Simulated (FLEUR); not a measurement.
**GaFe3: energy against a fixed spin moment**

Aim: the energy of GaFe3 as a function of its total spin moment.

Calculated with FLEUR MaX-R8.1; PBE; all-electron FLAPW, Dirac cores, scalar-relativistic bands.

**1. The structure**

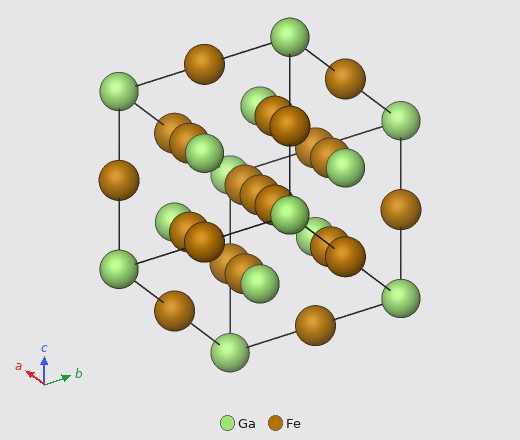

The cell as given, from a free direction (gallium green, iron orange). This picture shows the conventional cell, with its axes. Some periodic images of atoms are drawn too.

The cell comes from a database of computed structures and need not be the stable phase.

**2. Unconstrained state**

The free run tells which range of moments is worth scanning.

inpgen writes inp.xml from crystal.txt; cutoffs, mixing, functional, smearing and local orbitals are then set in the file. The k list default-1 (kpts.xml, not shown) is a Γ-centred 8×8×8 mesh; where the ranks do not divide the number of points, some are split in two of half the weight.

File inp.xml:

```
<?xml version="1.0" encoding="UTF-8" standalone="no"?>
<fleurInput fleurInputVersion="0.39">
   <comment>
      GaFe3
   </comment>
   <calculationSetup>
      <cutoffs Kmax="3.6" Gmax="10.8" GmaxXC="10.8" numbands="0"/>
      <scfLoop itmax="90" minDistance="0.00002" maxIterBroyd="15" imix="Anderson" alpha="0.05" precondParam="0.0" spinf="2.0" sdNocoIR="T"/>
      <coreElectrons ctail="T" frcor="F" kcrel="0" coretail_lmax="0"/>
      <xcFunctional name="pbe" relativisticCorrections="F"/>
      <magnetism jspins="2"/>
      <soc l_soc="F" theta="0.0" phi="0.0" spav="F"/>
      <expertModes spex="0" secvar="F"/>
      <geometryOptimization l_f="F" forcealpha="1.0" forcemix="BFGS" epsdisp="0.00001" epsforce="0.00001"/>
      <ldaU l_linMix="F" mixParam="0.05" spinf="1.0"/>
   </calculationSetup>
   <cell>
      <bzIntegration valenceElectrons="61.0" mode="hist" fermiSmearingEnergy="0.00110248">
         <kPointListSelection listName="default-1"/>
         <xi:include xmlns:xi="http://www.w3.org/2001/XInclude" href="kpts.xml"> </xi:include>
      </bzIntegration>
      <xi:include xmlns:xi="http://www.w3.org/2001/XInclude" href="sym.xml"> </xi:include>
      <bulkLattice scale="1.0">
         <bravaisMatrix>
            <row-1>    0.0000000000000000     5.4643207235366118     5.4643207235366118</row-1>
            <row-2>    5.4643207235366118     0.0000000000000000     5.4643207235366118</row-2>
            <row-3>    5.4643207235366118     5.4643207235366118     0.0000000000000000</row-3>
         </bravaisMatrix>
      </bulkLattice>
   </cell>
   <atomSpecies>
      <species name="Gallium (Ga)" element="Ga" atomicNumber="31">
         <mtSphere radius="2.31" gridPoints="763" logIncrement="0.016"/>
         <atomicCutoffs lmax="8" lnonsphr="6"/>
         <electronConfig flipSpins="F">
            <coreConfig>(1s1/2) (2s1/2) (2p1/2) (2p3/2) (3s1/2) (3p1/2) (3p3/2)</coreConfig>
            <valenceConfig>(4s1/2) (3d3/2) (3d5/2) (4p1/2) (4p3/2)</valenceConfig>
            <stateOccupation state="(4p1/2)" spinUp="0.166667" spinDown="0.166667"/>
            <stateOccupation state="(4p3/2)" spinUp="0.333333" spinDown="0.333333"/>
         </electronConfig>
         <energyParameters s="4" p="4" d="3" f="4"/>
      </species>
      <species name="Iron (Fe) 2.800" element="Fe" atomicNumber="26">
         <mtSphere radius="2.31" gridPoints="763" logIncrement="0.016"/>
         <atomicCutoffs lmax="8" lnonsphr="6"/>
         <electronConfig flipSpins="F">
            <coreConfig>(1s1/2) (2s1/2) (2p1/2) (2p3/2)</coreConfig>
            <valenceConfig>(3s1/2) (3p1/2) (3p3/2) (4s1/2) (3d3/2) (3d5/2)</valenceConfig>
            <stateOccupation state="(3d3/2)" spinUp="1.4" spinDown="1.0"/>
            <stateOccupation state="(3d5/2)" spinUp="3.0" spinDown="0.6"/>
         </electronConfig>
         <energyParameters s="4" p="4" d="3" f="4"/>
         <lo type="SCLO" l="0" n="3" eDeriv="0"/>
         <lo type="SCLO" l="1" n="3" eDeriv="0"/>
      </species>
   </atomSpecies>
   <atomGroups>
      <atomGroup species="Gallium (Ga)">
         <relPos label="                   1">.0000000000 .0000000000 .0000000000</relPos>
         <force calculate="T" relaxXYZ="TTT"/>
      </atomGroup>
      <atomGroup species="Iron (Fe) 2.800">
         <relPos label="                   2">1.000/2.000 1.000/2.000 1.000/2.000</relPos>
         <force calculate="T" relaxXYZ="TTT"/>
      </atomGroup>
      <atomGroup species="Iron (Fe) 2.800">
         <relPos label="                   3">-1.000/4.000 -1.000/4.000 -1.000/4.000</relPos>
         <relPos label="                   4">1.000/4.000 1.000/4.000 1.000/4.000</relPos>
         <force calculate="T" relaxXYZ="TTT"/>
      </atomGroup>
   </atomGroups>
   <output dos="F" band="F" slice="F">
      <bandDOS minEnergy="-.5*Htr" maxEnergy="0.5*Htr" sigma="0.015" storeEVData="T"/>
      <plotting iplot="0" polar="F">
         <plot TwoD="T" vec1="  1.0  0.0  0.0" vec2="  0.0  1.0  0.0" vec3="  0.0  0.0  1.0" zero="  0.0  0.0  0.0" file="plot"/>
      </plotting>
      <moessbauerParams electricFieldGradient="F" isomerShift="F" coreHyperfine="F" valenceHyperfine="F"/>
   </output>
</fleurInput>
```

File crystal.txt:

```
GaFe3
&input film=F cartesian=F /
0.00000000000  2.89159400000  2.89159400000
2.89159400000  0.00000000000  2.89159400000
2.89159400000  2.89159400000  0.00000000000
1.8897261246
1.0 1.0 1.0

4
31 0.00000000000  0.00000000000  0.00000000000
26 0.50000000000  0.50000000000  0.50000000000 : 2.800
26 0.75000000000  0.75000000000  0.75000000000 : 2.800
26 0.25000000000  0.25000000000  0.25000000000 : 2.800

&kpt div1=8 div2=8 div3=8 gamma=T /
```

Launch:

```sh
OMP_NUM_THREADS=1 inpgen -f crystal.txt > inpgen.log  # inp.xml is then edited as shown
OMP_NUM_THREADS=1 mpirun -n 4 fleur_MPI > fleur.log
```

Output:

```text
Welcome to FLEUR        (www.flapw.de)
      MaX-Release 8.1          (www.max-centre.eu)

 ========== k-point set info ==========
 Selected k-point list: default-1
 k-point list type: mesh
 0 x 0 x 0
 Number of k points: 32

 ------------Calculation Setup---------------------------
 Number of MPI-tasks      :            4
 Number of PE/node        :            4
 Number of OMP-threads    :            1
 k-points in parallel     :            4
 pe's per k-point         :            1
 No of k-point loops      :            8
 Eigenvalue solver        :       lapack
 Number of basis functions:          297
 Approximate size of matrices (H+S) per k-point:         0.001 GB
 --------------------------------------------------------
 Iteration:     1   Distance:      10.56185079 me/bohr^3
 Iteration:     2   Distance:      10.19643348 me/bohr^3
 Iteration:     3   Distance:       8.39714514 me/bohr^3
 Iteration:     4   Distance:       6.61193887 me/bohr^3
 Iteration:     5   Distance:       3.62192424 me/bohr^3
 Iteration:     6   Distance:       3.26737432 me/bohr^3
 Iteration:     7   Distance:       2.64431022 me/bohr^3
 Iteration:     8   Distance:       2.09350433 me/bohr^3
 Iteration:     9   Distance:       1.22020426 me/bohr^3
 Iteration:    10   Distance:       2.06472277 me/bohr^3
[... 13 iterations left out ...]
 Iteration:    24   Distance:       0.00357756 me/bohr^3
 Iteration:    25   Distance:       0.00067627 me/bohr^3
 Iteration:    26   Distance:       0.00071149 me/bohr^3
 Iteration:    27   Distance:       0.00047768 me/bohr^3
 Iteration:    28   Distance:       0.00008963 me/bohr^3
 Iteration:    29   Distance:       0.00011888 me/bohr^3
 Iteration:    30   Distance:       0.00003948 me/bohr^3
 Iteration:    31   Distance:       0.00004142 me/bohr^3
 Iteration:    32   Distance:       0.00002419 me/bohr^3
 Iteration:    33   Distance:       0.00000964 me/bohr^3

 ********************************************************************
 Run finished successfully
 Stop message:
   all done
 ********************************************************************

--- out.xml (last complete iteration) ---
<iteration numberForCurrentRun="   33" overallNumber="   33">
         [... left out ...]
         <bandgap value="0.0020384978" units="eV"/>
         <sumValenceSingleParticleEnergies value="-40.1357004051" units="Htr"/>
         <FermiEnergy value="0.3598175521" units="Htr"/>
         <valenceDensity>
            <mtCharges spin="1">
               <mtCharge atomType="1" total="5.7991476" s="0.4063892" p="0.3964775" d="4.9763659" f="0.0152545"/>
               <mtCharge atomType="2" total="8.6753752" s="1.1902112" p="3.1693479" d="4.2976095" f="0.0140870"/>
               <mtCharge atomType="3" total="8.4857899" s="1.1737967" p="3.1735360" d="4.1241941" f="0.0109537"/>
            </mtCharges>
            <mtCharges spin="2">
               <mtCharge atomType="1" total="5.8892153" s="0.4166845" p="0.4823460" d="4.9741697" f="0.0131069"/>
               <mtCharge atomType="2" total="6.2400273" s="1.1969787" p="3.1997239" d="1.8293452" f="0.0115449"/>
               <mtCharge atomType="3" total="6.4687160" s="1.1747613" p="3.2000137" d="2.0823395" f="0.0093557"/>
            </mtCharges>
            <spinDependentCharge spin="1" total="33.5994366" interstitial="2.1533340" mtSpheres="31.4461026"/>
            <spinDependentCharge spin="2" total="27.4005634" interstitial="2.3338888" mtSpheres="25.0666746"/>
            <totalCharge value="61.0000000000"/>
         </valenceDensity>
         [... left out ...]
         <allElectronCharges>
            <spinDependentCharge spin="1" total="57.5994366" interstitial="2.1539002" mtSpheres="55.4455364"/>
            <spinDependentCharge spin="2" total="51.4005634" interstitial="2.3344610" mtSpheres="49.0661024"/>
            <totalCharge value="108.9999999881"/>
         </allElectronCharges>
         <magneticMomentsInMTSpheres units="muBohr">
            <globalMagMoment atomType="1" vec="0.00000   0.00000  -0.09006"/>
            <localMagMoment atomType="1" vec="0.00000   0.00000  -0.09006"/>
            <globalMagMoment atomType="2" vec="0.00000   0.00000   2.43535"/>
            <localMagMoment atomType="2" vec="0.00000   0.00000   2.43535"/>
            <globalMagMoment atomType="3" vec="0.00000   0.00000   2.01707"/>
            <localMagMoment atomType="3" vec="0.00000   0.00000   2.01707"/>
         </magneticMomentsInMTSpheres>
         <moessbauerParams unitsHFF="kG" unitsIS="e/bohr^3" unitsEFG="Htr/bohr^2">
         </moessbauerParams>
         <totalEnergy value="    -5762.5399662690" units="Htr">
            <sumOfEigenvalues value="    -3316.8385009709">
               <coreElectrons value="-3276.7028005658"/>
               <valenceElectrons value="-40.1357004051"/>
            </sumOfEigenvalues>
            <densityCoulombPotentialIntegral value="-8853.7482072862"/>
            <densityEffectivePotentialIntegral value="-9170.1399747724"/>
            <chargeDenXCDenIntegral value="-243.6080888642"/>
            <FockExchangeEnergyValence value="0.0000000000"/>
            <FockExchangeEnergyCore value="0.0000000000"/>
            <atomTypeDependentContributions atomType="1">
               <electronNucleiInteractionDifferentMTs value="2339.9769686927"/>
               <MadelungTerm value="-13.4472988158"/>
            </atomTypeDependentContributions>
            <atomTypeDependentContributions atomType="2">
               <electronNucleiInteractionDifferentMTs value="1520.2474119816"/>
               <MadelungTerm value="-10.3820373155"/>
            </atomTypeDependentContributions>
            <atomTypeDependentContributions atomType="3">
               <electronNucleiInteractionDifferentMTs value="3041.1038589964"/>
               <MadelungTerm value="-20.2016717612"/>
            </atomTypeDependentContributions>
            <tkbTimesEntropy value="0.0003753843"/>
            <freeEnergy value="-5762.5403416532"/>
            <extrapolationTo0K value="-5762.5401539611"/>
         </totalEnergy>
         <densityConvergence units="me/bohr^3">
            <chargeDensity spin="1" distance="0.0000071048"/>
            <chargeDensity spin="2" distance="0.0000053357"/>
            <overallChargeDensity distance="0.0000080579"/>
            <spinDensity distance="0.0000096418"/>
         </densityConvergence>
      </iteration>
```

Wall time 28 s (4 MPI ranks of Intel Xeon 6975P-C (Granite Rapids), shared host); peak memory 0.27 GiB.

Spin moment in the muffin-tin sphere by atom:

| atom | spin moment in the muffin-tin sphere (μB) |
| --- | --- |
| Ga1 | -0.09 |
| Fe2 | 2.44 |
| Fe3 | 2.02 |
| Fe4 | 2.02 |

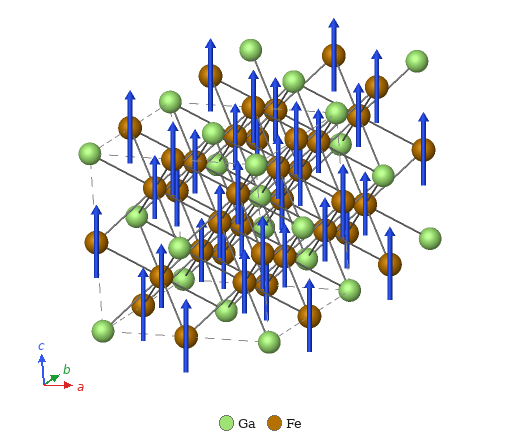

Spin moment in the muffin-tin sphere as arrows, the longest 2.44 μB. Up and down stand for the sign. Arrows give size and sign along the axis of quantisation, drawn up and down the page. 1×2×1 conventional cells are drawn. Some periodic images of atoms are drawn too.

This step gave:

* free energy: -156806.7110 eV
* program's band gap on this mesh (in a metal only a level spacing): 0.002038 eV
* magnetization: 6.199 μB
* final state: ferromagnetic, with opposed induced moments

After 33 cycles the largest moment stands at 2.44 μB.

**3. No spin polarisation**

inp.xml, as its differences from that of step 2:

```diff
@@ -10,3 +10,3 @@
       <xcFunctional name="pbe" relativisticCorrections="F"/>
-      <magnetism jspins="2"/>
+      <magnetism jspins="1"/>
       <soc l_soc="F" theta="0.0" phi="0.0" spav="F"/>
@@ -42,3 +42,3 @@
       </species>
-      <species name="Iron (Fe) 2.800" element="Fe" atomicNumber="26">
+      <species name="Iron (Fe)" element="Fe" atomicNumber="26">
          <mtSphere radius="2.31" gridPoints="763" logIncrement="0.016"/>
@@ -48,4 +48,4 @@
             <valenceConfig>(3s1/2) (3p1/2) (3p3/2) (4s1/2) (3d3/2) (3d5/2)</valenceConfig>
-            <stateOccupation state="(3d3/2)" spinUp="1.4" spinDown="1.0"/>
-            <stateOccupation state="(3d5/2)" spinUp="3.0" spinDown="0.6"/>
+            <stateOccupation state="(3d3/2)" spinUp="1.200000" spinDown="1.200000"/>
+            <stateOccupation state="(3d5/2)" spinUp="1.800000" spinDown="1.800000"/>
          </electronConfig>
@@ -61,3 +61,3 @@
       </atomGroup>
-      <atomGroup species="Iron (Fe) 2.800">
+      <atomGroup species="Iron (Fe)">
          <relPos label="                   2">1.000/2.000 1.000/2.000 1.000/2.000</relPos>
@@ -65,3 +65,3 @@
       </atomGroup>
-      <atomGroup species="Iron (Fe) 2.800">
+      <atomGroup species="Iron (Fe)">
          <relPos label="                   3">-1.000/4.000 -1.000/4.000 -1.000/4.000</relPos>
```

File crystal.txt:

```
GaFe3
&input film=F cartesian=F /
0.00000000000  2.89159400000  2.89159400000
2.89159400000  0.00000000000  2.89159400000
2.89159400000  2.89159400000  0.00000000000
1.8897261246
1.0 1.0 1.0

4
31 0.00000000000  0.00000000000  0.00000000000
26 0.50000000000  0.50000000000  0.50000000000
26 0.75000000000  0.75000000000  0.75000000000
26 0.25000000000  0.25000000000  0.25000000000

&kpt div1=8 div2=8 div3=8 gamma=T /
```

Output:

```text
[banner, memory and clock lines left out]
Welcome to FLEUR        (www.flapw.de)
      MaX-Release 8.1          (www.max-centre.eu)

 ========== k-point set info ==========
 Selected k-point list: default-1
 k-point list type: mesh
 0 x 0 x 0
 Number of k points: 32

 [... set-up left out ...]
 Iteration:     1   Distance:      14.41983024 me/bohr^3
 Iteration:     2   Distance:      13.03780862 me/bohr^3
 Iteration:     3   Distance:      11.91216881 me/bohr^3
 Iteration:     4   Distance:       8.74926051 me/bohr^3
 Iteration:     5   Distance:       4.02397422 me/bohr^3
 Iteration:     6   Distance:       3.57314676 me/bohr^3
 Iteration:     7   Distance:       0.96313023 me/bohr^3
 Iteration:     8   Distance:       1.91223431 me/bohr^3
[... lines left out ...]
 Iteration:    15   Distance:       0.00045097 me/bohr^3
 Iteration:    16   Distance:       0.00025185 me/bohr^3
 Iteration:    17   Distance:       0.00019584 me/bohr^3
 Iteration:    18   Distance:       0.00013355 me/bohr^3
 Iteration:    19   Distance:       0.00002018 me/bohr^3
 Iteration:    20   Distance:       0.00000450 me/bohr^3

 ********************************************************************
 Run finished successfully
 Stop message:
   all done
 ********************************************************************

--- out.xml (last complete iteration) ---
<iteration numberForCurrentRun="   20" overallNumber="   20">
         [... left out ...]
         <bandgap value="0.0000000000" units="eV"/>
         <sumValenceSingleParticleEnergies value="-40.2980914140" units="Htr"/>
         <FermiEnergy value="0.3553899635" units="Htr"/>
         [... left out ...]
         <totalEnergy value="    -5762.4926405160" units="Htr">
            <sumOfEigenvalues value="    -3317.4263896260">
               <coreElectrons value="-3277.1282982121"/>
               <valenceElectrons value="-40.2980914140"/>
            </sumOfEigenvalues>
         [... left out ...]
            <freeEnergy value="-5762.4938640795"/>
            <extrapolationTo0K value="-5762.4932522978"/>
         </totalEnergy>
         <densityConvergence units="me/bohr^3">
            <chargeDensity spin="1" distance="0.0000045034"/>
         </densityConvergence>
      </iteration>
```

Wall time 12 s (4 MPI ranks); peak memory 0.24 GiB; 45 s of CPU time.

This step gave:

```yaml
free_energy: -156805.4463 eV
program_s_band_gap_on_this_mesh_in_a_metal_only_a_level_spacing: 0 eV
final_state: non-magnetic (no spin polarisation)
```

Its energy lies +1264.7 meV a cell from the free run's.

(Part 1 of 2 ends here.)

[Logs and program files are shortened in this print: banners, set-up blocks, solver, clock and traceback lines can be left out without a mark of their own.]

[Logs are printed without paths, hosts, clocks, repeated set-up lines and the standing remarks that a program may print on its own settings, such as how far it seeks lower states.]

[Hosts, paths, dates, database ids (printed as entryN), source tags and the programs' standing remarks are cut or masked in the printed files.]

[Where a cell is said to come from a database of computed structures, the database is the Materials Project.]
